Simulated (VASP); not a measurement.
# Bands of BiPt along high-symmetry lines, by element

BiPt, hexagonal, space group P6₃/mmc (No. 194); a = 4.315 Å and c = 5.490 Å. Calculated in VASP with the PBEsol functional (7 × 7 × 5 k-points). The size of the dots shows how much of each state lies on each element, as shares of the weight projected on atoms.

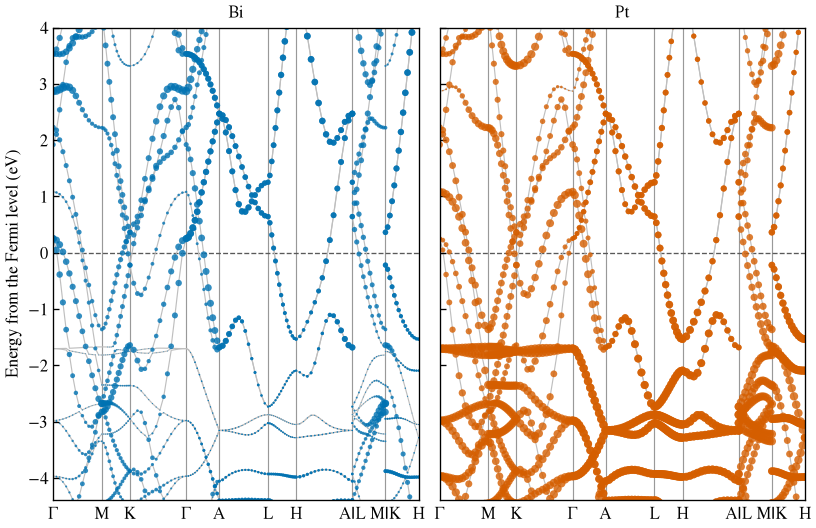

Within 0.3 eV of the Fermi level the states on these lines have 55 % of their weight on Pt and 45 % on Bi. No spin–orbit coupling is included, which for Bi and Pt changes the bands noticeably.

Run time: 23 s on 4 MPI ranks of Intel Xeon 6975P-C (Granite Rapids), shared host (VASP, SCF and bands, PBEsol, BiPt, 4 atoms, k-mesh 7×7×5, cutoff 400 eV).
